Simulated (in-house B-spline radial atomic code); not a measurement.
# Po¹⁴⁺: two electrons outside a closed core

Which levels has Po¹⁴⁺, how pure are their terms, and how much do the corrections beyond plain CI move them?

Method: configuration interaction of two valence electrons in the frozen-core Dirac-Hartree-Fock potential, then with screened core-valence correlation, Breit and QED (CI+MBPT), no-pair Dirac, B-spline basis. Code: an in-house B-spline radial atomic code, version 1.

## 1. Starting point

- element: polonium (Z = 84)
- charge: +14
- core: [Xe] 4f14
- nucleus: mass number 209, rms radius 5.563 fm

## 2. The run

Settings of the run, as the program recorded them:

```ini
basis_form = 3
Z = 84
core_configuration = [Xe] 4f14
rms_radius = 5.5628
mass_number = 209
speed_of_light = 137.035999084
box_radius = 5.625
lmax = 6
intervals = 59
virtual_cutoff = 14112.0
```

Started as:

```console
$ python run_mb.py task.json out
```

task.json holds these settings.

From the run's result record (rounded, not every field):

```text
{
  "status": "converged",
  "ion": ["5d3/2", -11.21508591, -11.14136128],
  "complete_below [hartree]": -19.31893815,
  "lowest_core_excitation [hartree]": 2.68022,
  "mean_screening": {"0": -0.0135, "1": -0.16, "2": -0.0331, "3": -0.017, "4": -0.00804, "5": -0.0221, "6": -0.0184},
  "ci_size": 2746,
  "levels [hartree (two-electron valence energies)]": [
    {"J": 2, "odd": 0, "e": -21.5971283, "e_ci": -21.4320748, "match": 1.0, "conf": [["5d2", 0.999]], "term": "3F", "term_weight": 0.801, "jj": "3/2,3/2", "g": 0.74215},
    {"J": 0, "odd": 0, "e": -21.4724587, "e_ci": -21.3069897, "match": 1.0, "conf": [["5d2", 0.998], ["5f2", 0.00097]], "term": "3P", "term_weight": 0.814, "jj": "3/2,3/2"},
    {"J": 3, "odd": 0, "e": -21.4331583, "e_ci": -21.2709285, "match": 1.0, "conf": [["5d2", 0.999]], "term": "3F", "term_weight": 0.999, "jj": "3/2,5/2", "g": 1.0835},
    {"J": 2, "odd": 0, "e": -21.3696099, "e_ci": -21.2061351, "match": 1.0, "conf": [["5d2", 0.998]], "term": "3P", "term_weight": 0.482, "jj": "3/2,5/2", "g": 1.19},
    {"J": 4, "odd": 0, "e": -21.3580458, "e_ci": -21.1922586, "match": 0.999, "conf": [["5d2", 0.998]], "term": "3F", "term_weight": 0.509, "jj": "3/2,5/2", "g": 1.1275},
    {"J": 1, "odd": 0, "e": -21.3505049, "e_ci": -21.1851432, "match": 1.0, "conf": [["5d2", 0.998]], "term": "3P", "term_weight": 0.999, "jj": "3/2,5/2", "g": 1.5012},
    {"J": 4, "odd": 0, "e": -21.211338, "e_ci": -21.0472468, "match": 0.999, "conf": [["5d2", 0.998]], "term": "1G", "term_weight": 0.508, "jj": "5/2,5/2", "g": 1.1232},
    {"J": 2, "odd": 0, "e": -21.1752017, "e_ci": -21.015406, "match": 1.0, "conf": [["5d2", 0.998]], "term": "3P", "term_weight": 0.498, "jj": "5/2,5/2", "g": 1.2347},
    {"J": 0, "odd": 0, "e": -21.0140309, "e_ci": -20.8643978, "match": 1.0, "conf": [["5d2", 0.995], ["5f2", 0.00203]], "term": "1S", "term_weight": 0.813, "jj": "5/2,5/2"}
  ]
}
```

Run time: 3.5 min. Hardware: 1 thread, shared host.

Fields of a level: J, parity (odd), the two-electron energy e with all corrections and e_ci from plain CI (hartree), match between the two, leading configurations in the ion's orbitals, term and its weight, jj label, Landé g.

Levels above complete_below are not shown. The record's own labels can count the outer n one higher than the tables below, which number each series by energy.

## 3. Level list

Excitation energies (cm⁻¹). The table gives the lowest levels of the complete part, and series are numbered by energy.

```csv
level,purity,g,CI,CI+MBPT
5d2 3F2,0.80,0.742,0,0
5d2 3P0,0.81,-,27453,27362
5d2 3F3,1.00,1.083,35368,35987
5d2 3P2,0.48,1.190,49588,49934
5d2 3F4,0.51,1.127,52634,52473
5d2 3P1,1.00,1.501,54195,54128
5d2 1G4,0.51,1.123,84460,84671
5d2 3P2,0.50,1.235,91448,92602
5d2 1S0,0.81,-,124591,127975
```

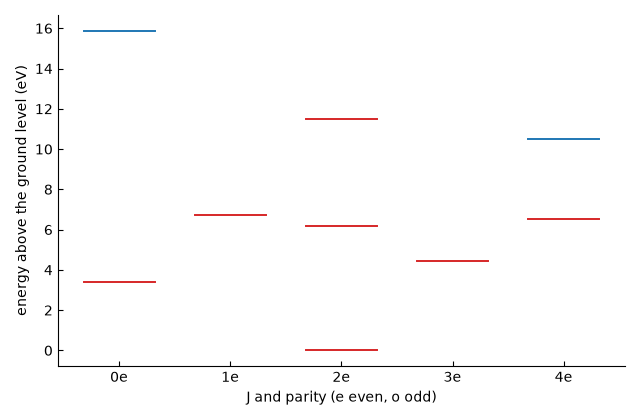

Levels by J and parity; leading term singlet in blue, triplet in red.

## 4. Results

| quantity | value |
| --- | --- |
| ground level | 5d2 3F2 |
| ionisation energy | 282.51 eV (plain CI 280.02 eV) |
| first excited level | 5d2 3P0 at 27362 cm⁻¹ |
| largest CI block | 2746 |
| tabulated theoretical ionisation energy | 281.00 ± 3 eV (NIST Atomic Spectra Database, ionization energies) |

In words: The ground level is 5d2 3F2; the corrections beyond plain CI change the ionisation energy by +2.5 eV, to 282.51 eV. The lowest 9 levels have a mean term purity of 0.71, so spin-orbit mixing is strong and LS labels say little. The tabulated theoretical ionisation energy is 281.00 ± 3 eV, so the final value is off by +0.54 %, within the tabulated uncertainty.
